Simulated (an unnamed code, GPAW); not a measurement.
## Accuracy in the optics of PtI2 (model structure)

How far do the settings move the optical read-outs of PtI2 (model structure)? The cell was made here by substitution or stacking, whether or not such a phase is known. The cell is first relaxed with the unnamed code.

Main program and level: GPAW 26.7.0; DFT, PBE, plane-wave PAW (GPAW data sets), scalar-relativistic, RPA, optical limit.

## 1. The structure

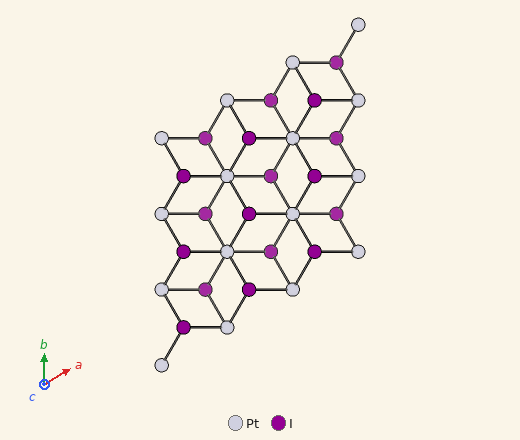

Start, viewed from above; platinum light grey, iodine purple. 3×3×1 cells are drawn. Some periodic images of atoms are drawn too.

The cell holds 3 atoms: 1 Pt and 2 I. Its edges and angles: a = 3.997 Å, b = 3.997 Å, c = 30.520 Å, α = 90.0°, β = 90.0°, γ = 60.0°. All Ni replaced by Pt in a single layer of NiI2. Vacuum lies along c. The height across the vacuum is the one that the program set for its solve, not the one typed.

## 2. Relaxation

The structure was built or cut out here, so it is relaxed before any spectrum is computed.

This step: DFT, PBE, plane-wave PAW, default files, scalar-relativistic, relaxation (unnamed code).

Contents of input.yaml:

```yaml
crystal:
  lattice:
    - [3.996561191, -2.9e-09, 0.0]
    - [1.998280598, 3.4611235177, 0.0]
    - [0.0, 0.0, 19.27233333]
  atoms:
    - { symbol: Pt, position: [0.0, 0.0, 0.5] }
    - { symbol: I, position: [0.3333333333, 0.3333333333, 0.587178] }
    - { symbol: I, position: [0.6666666667, 0.6666666667, 0.412822] }
  periodic: [true, true, false]
kpoints:
  mp_grid: { grid: [7, 7, 1] }
scf:
  occupations: { method: fermi_dirac, width: 0.05 }
hamiltonian:
  xc: pbe
output:
  forces: true
  stress: true
  write_density: true
  write_potential: true
  elf: true
  volumetric_format: npy
relax:
  f_tol: 0.02
  max_steps: 50
  cell: {}
```

Run with:

```
$ dft run input.yaml --threads 1 --pin off --max-ram 4096MiB --backend cpu --events-out ev --progress --plain --runs-dir out
```

Numbers of over 12 decimals in the logs are rounded to 6 here.

What it wrote:

```text
[...]
F+E_penalty+E_count = -27548.49549969 eV   max|allowed force component| = 6.518e-3 eV/Å   (the final SCF, on the basis selected at the relaxed cell)
  cell:  # Å, volume = 432.9536 Å³
    - [4.047246, -2.930069571542162e-9, 0]
    - [2.023623, 3.505018, 0]
    - [0, 0, 30.520494]
  atoms:
    - { symbol: Pt, position: [0, 0, 0.315728] }
    - { symbol: I, position: [0.333333, 0.333333, 0.366591] }
    - { symbol: I, position: [0.666667, 0.666667, 0.264864] }
[key lines of the parts left out:]
SCF converged after 8 iterations
Free energy (F): -27548.495500 eV
Fermi energy:    -4.515041 eV
P = ½ c Tr σ = 0.0390 N/m
```

Wall time 40 s (1 thread of Arm Neoverse V2, shared host); peak memory 0.6 GiB.

With the open boundary the program solves in a cell lengthened to 30.5 Å along the normal; volumes below are of that cell.

The steps of the relaxation:

| step | energy less that of the first step (eV) | largest force component (eV/Å) | volume (Å³) |
| --- | --- | --- | --- |
| 1 | 0.0000 | 0.6446 | 422.18 |
| 2 | -0.0235 | 0.6293 | 426.79 |
| 3 | -0.0727 | 0.0589 | 428.94 |
| 4 | -0.0739 | 0.0072 | 431.00 |
| 5 | -0.0741 | 0.0066 | 432.95 |
| 6* | -0.0745 | 0.0065 | 432.95 |

Relaxation steps marked * repeat the geometry before them on a plane-wave basis chosen anew for their cell, so energy and pressure can jump there.

The run keeps the 12 symmetry operations that it works with, so distortions that break them were not tested.

| cell as run | before | after | change |
| --- | --- | --- | --- |
| a (Å) | 3.997 | 4.047 | +1.3 % |
| b (Å) | 3.997 | 4.047 | +1.3 % |

The atoms that moved most (Å, along periodic axes as changes of fractional coordinates times the final cell, across vacuum about the mean position):

| atom | dx | dy | dz | length |
| --- | --- | --- | --- | --- |
| I3 | 0.000 | 0.000 | 0.128 | 0.128 |
| I2 | 0.000 | 0.000 | -0.128 | 0.128 |

The relaxed structure:

```xyz
3
Lattice="4.0472 0.0000 0.0000 2.0236 3.5050 0.0000 0.0000 0.0000 30.5205" Properties=species:S:1:pos:R:3
Pt    0.0000    0.0000    9.6362
I     2.0236    1.1683   11.1885
I     4.0472    2.3367    8.0838
```

The relaxation ends with a largest force component of 0.0065 eV/Å.

## 3. Ground state

The self-consistent density comes first; it also tells whether there is a gap, which decides the occupations and the need for a Drude term.

This step: DFT, PBE, plane-wave PAW (GPAW data sets), scalar-relativistic, ground state (GPAW 26.7.0).

The cell differs from the one that the last finished run ended in (c 30.520 → 19.272 Å).

Contents of gs.py:

```python
from ase import Atoms
from ase.dft.bandgap import bandgap
from gpaw import GPAW, PW, FermiDirac

atoms = Atoms(['Pt', 'I', 'I'],
              cell=[[4.047245657715, -0.000000002922, 0.000000000000],
                    [2.023622831388, 3.505017553476, 0.000000000000],
                    [0.000000000000, 0.000000000000, 19.272333330000]],
              scaled_positions=[[1.000000000000, 1.000000000000, 0.500000000000],
                                [0.333333333333, 0.333333333333, 0.580549546300],
                                [0.666666666667, 0.666666666667, 0.419450453700]],
              pbc=[True, True, False])
atoms.calc = GPAW(mode=PW(450), xc='PBE', kpts={'size': (6, 6, 1), 'gamma': True},
                  occupations=FermiDirac(0.05), maxiter=150, txt='gs.txt')
print('energy (eV)', atoms.get_potential_energy())
print('Fermi level (eV)', atoms.calc.get_fermi_level())
print('valence electrons', atoms.calc.get_number_of_electrons())
print('gap (eV)', bandgap(atoms.calc, output=None)[0])
print('direct gap (eV)', bandgap(atoms.calc, direct=True, output=None)[0])
atoms.calc.write('gs.gpw')
```

Run with:

```
$ OMP_NUM_THREADS=1 python gs.py
```

What it wrote:

```text
__  _  _
 | _ |_)|_||  |
 |__||  | ||/\| - 26.7.0

Versions:
  Python: 3.12.14
  ASE:    3.29.0
  Numpy:  2.5.5
  Scipy:  1.18.1
  Libxc:  7.0.0

Input parameters:
  mode=PW(ecut=450.000000),
  kpts=MonkhorstPack(size=(6, 6, 1), gamma=True),
  maxiter=150,
  occupations=Occupations(name='fermi-dirac', width=0.05, fixmagmom=False),
  xc=XC(name='PBE')

Diagonalizing LCAO Hamiltonian
Converting LCAO to pw mode

       I
[...]
|          0 |       -53.509 |     2.000 |
|        ... |               |           |
|          6 |        -5.843 |     2.000 |
|          7 |        -5.843 |     2.000 |
[...]
|         18 |         3.074 |     0.000 |
|         19 |         3.282 |     0.000 |

No gap
No difference between direct/indirect transitions
vacuum-level: 3.519  # V

--- standard output ---
energy (eV) -9.051260
Fermi level (eV) -1.091827
valence electrons 30.0
gap (eV) 0.0
direct gap (eV) 0.0
[key lines of the parts left out:]
Converged in 15 steps
Free energy:      -9.066736
dipole moment: (-20.433105, -11.797059, 0.000172)  # |e|*Ang
```

Read-outs, printed or worked out from the files:

| Quantity | Value |
| --- | --- |
| energy | -9.051 eV |
| Fermi energy | -1.092 eV |
| electrons | 30 |

There are states at the Fermi level within the smearing, so the occupations stay smeared and the carriers get a Drude term.

## 4. Bands for the response

At the fixed density, many empty bands are solved on the mesh of the response, since the spectrum sums over them.

This step: DFT, PBE, plane-wave PAW (GPAW data sets), scalar-relativistic, bands at fixed density (GPAW 26.7.0).

Contents of nscf.py:

```python
from ase.dft.bandgap import bandgap
from gpaw import GPAW, FermiDirac

calc = GPAW('gs.gpw').fixed_density(kpts={'size': (24, 24, 1), 'gamma': True}, nbands=63, convergence={'bands': 57},
                                    occupations=FermiDirac(0.05), txt='nscf.txt')
print('gap (eV)', bandgap(calc, output=None)[0])
print('direct gap (eV)', bandgap(calc, direct=True, output=None)[0])
print('top band over the Fermi level (eV)', min(calc.get_eigenvalues(kpt=k)[56] for k in range(len(calc.get_ibz_k_points()))) - calc.get_fermi_level())
calc.write('full.gpw', mode='all')
```

Run with:

```
$ OMP_NUM_THREADS=1 python nscf.py
```

What it wrote:

```text
Diagonalizing LCAO Hamiltonian
Converting LCAO to pw mode
convergence criteria:
- Maximum integral of absolute [eigenst]ate change: 4e-08 eV^2 / valence electron
maximum number of iterations: 150

SCF iterations
|iter     |      energy | eigst |  dens |
|iter:   1||             | +3.51 |       |
|iter:   2||             | +2.09 |       |
|iter:   3||             | +1.11 |       |
[...]
|iter:  12||             | -6.37 |       |
|iter:  13||             | -6.95 |       |
|iter:  14||             | -7.50c|       |
SCF steps: 14
  __  _  _
 | _ |_)|_||  |
 |__||  | ||/\| - 26.7.0

Versions:
  Python: 3.12.14
  ASE:    3.29.0
  Numpy:  2.5.5
  Scipy:  1.18.1
  Libxc:  7.0.0

Input parameters:
  mode=PW(ecut=450.000000),
  convergence={'bands': 57},
  gpts=array([20, 20, 96]),
  kpts=MonkhorstPack(size=(24, 24, 1), gamma=True),
  maxiter=150,
  nbands=63,
  occupations=Occupations(name='fermi-dirac', width=0.05, fixmagmom=False),
  parallel={},
  xc=XC(name='PBE')

--- standard output ---
gap (eV) 0.0
direct gap (eV) 0.0
top band over the Fermi level (eV) 17.296767
```

## 5. Dielectric function, RPA

Local fields let the induced charge screen the field inside the cell, which as a rule lowers ε, most along directions where the density is uneven.

This step: DFT, PBE, plane-wave PAW (GPAW data sets), scalar-relativistic, RPA, optical limit (GPAW 26.7.0).

Contents of df.py:

```python
from gpaw.response.df import DielectricFunction

df = DielectricFunction('full.gpw', frequencies={'type': 'nonlinear', 'domega0': 0.03, 'omega2': 8},
                        ecut=50,
                        eta=0.05,
                        nbands=57,
                        truncation='2D',
                        rate=0.03,
                        txt='df.txt')
for direction in ['x', 'z']:
    df.get_polarizability(xc='RPA', direction=direction, filename=f'df_{direction}.csv')
```

Run with:

```
$ OMP_NUM_THREADS=1 python df.py
```

What it wrote:

```text
Using integrator: PointIntegrator
NonLinearFrequencyDescriptor(from 0.000 to 71.584 eV, 508 points)
Nonperiodic BCs:  [False False  True]
Using integrator: PointIntegrator
NonLinearFrequencyDescriptor(from 0.000 to 71.584 eV, 508 points)
Nonperiodic BCs:  [False False  True]
Using integrator: PointIntegrator

Calculating chi0 body with:
    Ground state adapter containing:
    Number of spins: 1
    Number of kpoints: 576
    Number of irreducible kpoints: 61
    Number of completely occupied states: 14
    Number of partially occupied states: 16

[...]
Integral kind: spectral function wings

Calculating drude chi0 with:
    Number of frequency points:508
    Plasma frequency decay rate: 0.03 eV

    Ground state adapter containing:
    Number of spins: 1
    Number of kpoints: 576
    Number of irreducible kpoints: 61
    Number of completely occupied states: 14
    Number of partially occupied states: 16

Symmetries of q_c:
    Direct symmetries (Uq -> q): 12
    Indirect symmetries (TUq -> q): 0
In total 12 allowed symmetries.

61 groups of equivalent kpoints. 89.409722% reduction.

Integral kind: intraband
Plasma frequency:
[[2.21+0.j 0.  +0.j 0.  +0.j]
 [0.  +0.j 2.21+0.j 0.  -0.j]
 [0.  +0.j 0.  -0.j 0.05+0.j]]
```

The absorbance of the free sheet, E ∥ x has structure finer than the step of the table below, so its rows give means over 1 eV, whole bins alone (the curve runs from 0.305 to 17.3 eV). Peaks (eV: height): 0.4: 16.5, 5.0: 16.3, 7.2: 9.46, 9.1: 10.2, 10.1: 10.6, 11.0: 10.3, 14.2: 6.76.

Sum at mesh points, not converged in k. Table of absorbance of the free sheet, E ∥ x by photon energy; means over each step:

| photon energy (eV) | absorbance of the free sheet, E ∥ x (%) |
| --- | --- |
| 1 | 1.50 |
| 2 | 3.79 |
| 3 | 4.64 |
| 4 | 3.81 |
| 5 | 13.4 |
| 6 | 6.17 |
| 7 | 7.73 |
| 8 | 6.25 |
| 9 | 8.02 |
| 10 | 8.89 |
| 11 | 8.30 |
| 12 | 6.83 |
| 13 | 5.24 |
| 14 | 5.49 |
| 15 | 4.77 |
| 16 | 4.04 |

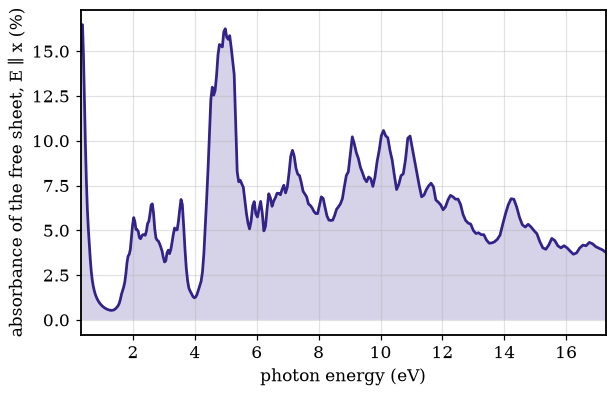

Absorbance of the free sheet, E ∥ x against photon energy.

## 6. Local-field cutoff, 20 eV

The size of the dielectric matrix is changed.

Contents of df.py:

```python
from gpaw.response.df import DielectricFunction

df = DielectricFunction('full.gpw', frequencies={'type': 'nonlinear', 'domega0': 0.03, 'omega2': 8},
                        ecut=20,
                        eta=0.05,
                        nbands=57,
                        truncation='2D',
                        rate=0.03,
                        txt='df.txt')
for direction in ['z']:
    df.get_polarizability(xc='RPA', direction=direction, filename=f'df_{direction}.csv')
```

Run with:

```
$ OMP_NUM_THREADS=1 python df.py
```

What it wrote:

```text
Using integrator: PointIntegrator
NonLinearFrequencyDescriptor(from 0.000 to 71.584 eV, 508 points)
Nonperiodic BCs:  [False False  True]
Using integrator: PointIntegrator
NonLinearFrequencyDescriptor(from 0.000 to 71.584 eV, 508 points)
Nonperiodic BCs:  [False False  True]
Using integrator: PointIntegrator

Calculating chi0 body with:
    Ground state adapter containing:
    Number of spins: 1
    Number of kpoints: 576
    Number of irreducible kpoints: 61
    Number of completely occupied states: 14
    Number of partially occupied states: 16

[...]
Integral kind: spectral function wings

Calculating drude chi0 with:
    Number of frequency points:508
    Plasma frequency decay rate: 0.03 eV

    Ground state adapter containing:
    Number of spins: 1
    Number of kpoints: 576
    Number of irreducible kpoints: 61
    Number of completely occupied states: 14
    Number of partially occupied states: 16

Symmetries of q_c:
    Direct symmetries (Uq -> q): 12
    Indirect symmetries (TUq -> q): 0
In total 12 allowed symmetries.

61 groups of equivalent kpoints. 89.409722% reduction.

Integral kind: intraband
Plasma frequency:
[[2.21+0.j 0.  +0.j 0.  +0.j]
 [0.  +0.j 2.21+0.j 0.  -0.j]
 [0.  +0.j 0.  -0.j 0.05+0.j]]
```

The local-field cutoff is low, so local fields may not be converged.

The Im polarisability per area has structure finer than the step of the table below, so its rows give means over 1 eV, whole bins alone (the curve runs from 0.305 to 17.3 eV). Peaks (eV: height): base run 0.4: 0.110, 7.0: 0.226, 13.0: 0.354, 15.7: 0.530; local-field cutoff, 20 eV 0.4: 0.110, 4.7: 0.120, 7.0: 0.227, 12.8: 0.340, 15.7: 0.512.

The runs together. The Im polarisability per area by photon energy; means over each step:

| photon energy (eV) | base run (Å) | local-field cutoff, 20 eV (Å) |
| --- | --- | --- |
| 1 | 0.00662 | 0.00643 |
| 2 | 0.0132 | 0.0133 |
| 3 | 0.0128 | 0.0129 |
| 4 | 0.0113 | 0.0112 |
| 5 | 0.0757 | 0.0758 |
| 6 | 0.101 | 0.103 |
| 7 | 0.176 | 0.178 |
| 8 | 0.153 | 0.152 |
| 9 | 0.136 | 0.132 |
| 10 | 0.161 | 0.157 |
| 11 | 0.196 | 0.191 |
| 12 | 0.260 | 0.259 |
| 13 | 0.302 | 0.292 |
| 14 | 0.269 | 0.249 |
| 15 | 0.384 | 0.372 |
| 16 | 0.481 | 0.458 |

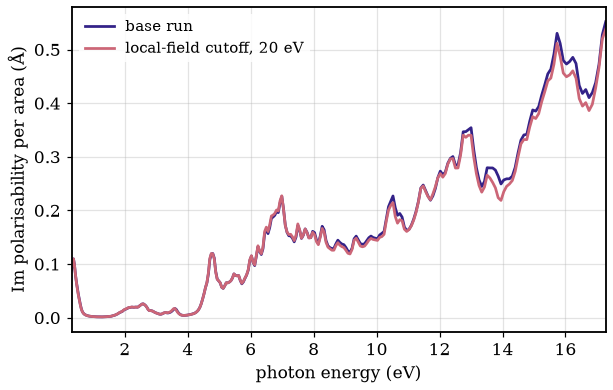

Im polarisability per area, plotted against photon energy.

## 7. Broadening, 0.02 eV

The broadening is typed; it stands in for lifetimes and for the finite mesh, and it sets peak heights.

Contents of df.py:

```python
from gpaw.response.df import DielectricFunction

df = DielectricFunction('full.gpw', frequencies={'type': 'nonlinear', 'domega0': 0.03, 'omega2': 8},
                        ecut=50,
                        eta=0.02,
                        nbands=57,
                        truncation='2D',
                        rate=0.03,
                        txt='df.txt')
for direction in ['x']:
    df.get_polarizability(xc='RPA', direction=direction, filename=f'df_{direction}.csv')
```

Run with:

```
$ OMP_NUM_THREADS=1 python df.py
```

What it wrote:

```text
Using integrator: PointIntegrator
NonLinearFrequencyDescriptor(from 0.000 to 71.584 eV, 508 points)
Nonperiodic BCs:  [False False  True]
Using integrator: PointIntegrator
NonLinearFrequencyDescriptor(from 0.000 to 71.584 eV, 508 points)
Nonperiodic BCs:  [False False  True]
Using integrator: PointIntegrator

Calculating chi0 body with:
    Ground state adapter containing:
    Number of spins: 1
    Number of kpoints: 576
    Number of irreducible kpoints: 61
    Number of completely occupied states: 14
    Number of partially occupied states: 16

[...]
Integral kind: spectral function wings

Calculating drude chi0 with:
    Number of frequency points:508
    Plasma frequency decay rate: 0.03 eV

    Ground state adapter containing:
    Number of spins: 1
    Number of kpoints: 576
    Number of irreducible kpoints: 61
    Number of completely occupied states: 14
    Number of partially occupied states: 16

Symmetries of q_c:
    Direct symmetries (Uq -> q): 12
    Indirect symmetries (TUq -> q): 0
In total 12 allowed symmetries.

61 groups of equivalent kpoints. 89.409722% reduction.

Integral kind: intraband
Plasma frequency:
[[2.21+0.j 0.  +0.j 0.  +0.j]
 [0.  +0.j 2.21+0.j 0.  -0.j]
 [0.  +0.j 0.  -0.j 0.05+0.j]]
```

The absorbance of the free sheet has structure finer than the step of the table below, so its rows give means over 1 eV, whole bins alone (the curve runs from 0.305 to 17.3 eV). Peaks (eV: height): base run 0.4: 16.5, 5.0: 16.3, 7.2: 9.46, 9.1: 10.2, 10.1: 10.6, 11.0: 10.3, 14.2: 6.76; broadening, 0.02 eV 0.3: 20.4, 3.6: 7.90, 4.9: 17.3, 7.2: 10.1, 9.1: 11.2, 10.1: 11.1, 11.0: 10.8.

The runs together. Table of absorbance of the free sheet by photon energy; means over each step:

| photon energy (eV) | base run (%) | broadening, 0.02 eV (%) |
| --- | --- | --- |
| 1 | 1.50 | 1.02 |
| 2 | 3.79 | 3.82 |
| 3 | 4.64 | 4.63 |
| 4 | 3.81 | 3.55 |
| 5 | 13.4 | 13.7 |
| 6 | 6.17 | 6.01 |
| 7 | 7.73 | 7.79 |
| 8 | 6.25 | 6.16 |
| 9 | 8.02 | 8.07 |
| 10 | 8.89 | 8.93 |
| 11 | 8.30 | 8.29 |
| 12 | 6.83 | 6.84 |
| 13 | 5.24 | 5.19 |
| 14 | 5.49 | 5.51 |
| 15 | 4.77 | 4.73 |
| 16 | 4.04 | 4.02 |

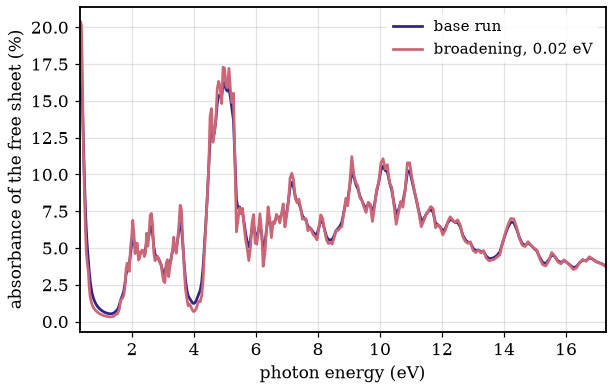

Absorbance of the free sheet against photon energy.

## 8. Another setting tried

In this try the input is made faulty on purpose, to show what that does.

Contents of df.py:

```python
from gpaw.response.df import DielectricFunction

df = DielectricFunction('full.gpw', frequencies={'type': 'nonlinear', 'domega0': 0.03, 'omega2': 8},
                        ecut=50,
                        eta=0.05,
                        nbands=57,
                        rate=0.03,
                        txt='df.txt')
for direction in ['z']:
    df.get_dielectric_function(xc='RPA', direction=direction, filename=f'df_{direction}.csv')
```

Run with:

```
$ OMP_NUM_THREADS=1 python df.py
```

What it wrote:

```text
Using integrator: PointIntegrator
NonLinearFrequencyDescriptor(from 0.000 to 71.584 eV, 508 points)
Nonperiodic BCs:  [False False  True]
Using integrator: PointIntegrator
NonLinearFrequencyDescriptor(from 0.000 to 71.584 eV, 508 points)
Nonperiodic BCs:  [False False  True]
Using integrator: PointIntegrator

Calculating chi0 body with:
    Ground state adapter containing:
    Number of spins: 1
    Number of kpoints: 576
    Number of irreducible kpoints: 61
    Number of completely occupied states: 14
    Number of partially occupied states: 16

    Linear response parametrization:
    q_c: [0.0, 0.0, 0.0]
    Number of frequency points: 508
    Planewave cutoff: 50.0
    Number of bands: 57
    Number of planewaves: 221
    Broadening (eta): 0.05

Integrating chi0 body.

Symmetries of q_c:
    Direct symmetries (Uq -> q): 12
    Indirect symmetries (TUq -> q): 0
In total 12 allowed symmetries.

61 groups of equivalent kpoints. 89.409722% reduction.

Integral kind: spectral function

Calculating chi0 optical extensions with:
    Ground state adapter containing:
    Number of spins: 1
    Number of kpoints: 576
    Number of irreducible kpoints: 61
    Number of completely occupied states: 14
    Number of partially occupied states: 16

    Linear response parametrization:
    Number of frequency points: 508
    Planewave cutoff: 50.0
    Number of bands: 57
    Number of planewaves: 221
    Broadening (eta): 0.05
Integrating chi0 head and wings.

Symmetries of q_c:
    Direct symmetries (Uq -> q): 12
    Indirect symmetries (TUq -> q): 0
In total 12 allowed symmetries.

61 groups of equivalent kpoints. 89.409722% reduction.

Integral kind: spectral function wings

Calculating drude chi0 with:
    Number of frequency points:508
    Plasma frequency decay rate: 0.03 eV

    Ground state adapter containing:
    Number of spins: 1
    Number of kpoints: 576
    Number of irreducible kpoints: 61
    Number of completely occupied states: 14
    Number of partially occupied states: 16

Symmetries of q_c:
    Direct symmetries (Uq -> q): 12
    Indirect symmetries (TUq -> q): 0
In total 12 allowed symmetries.

61 groups of equivalent kpoints. 89.409722% reduction.

Integral kind: intraband
Plasma frequency:
[[2.21+0.j 0.  +0.j 0.  +0.j]
 [0.  +0.j 2.21+0.j 0.  -0.j]
 [0.  +0.j 0.  -0.j 0.05+0.j]]
```

The run finished. A setting was moved off its sound value on purpose, so it serves as a test and not as the result.

The fault put into the input: no Coulomb truncation for a sheet.

The cure is to go back to the base run's input.

[end of part 1 of 2]

[Machine, clock and banner lines and Python warnings are left out of the logs.]

[Logs are printed without paths, hosts, clocks, repeated set-up lines and the standing remarks that a program may print on its own settings, such as how far it seeks lower states.]

[Hosts, paths, dates, database ids (printed as entryN), source tags and the programs' standing remarks are cut or masked in the printed files.]
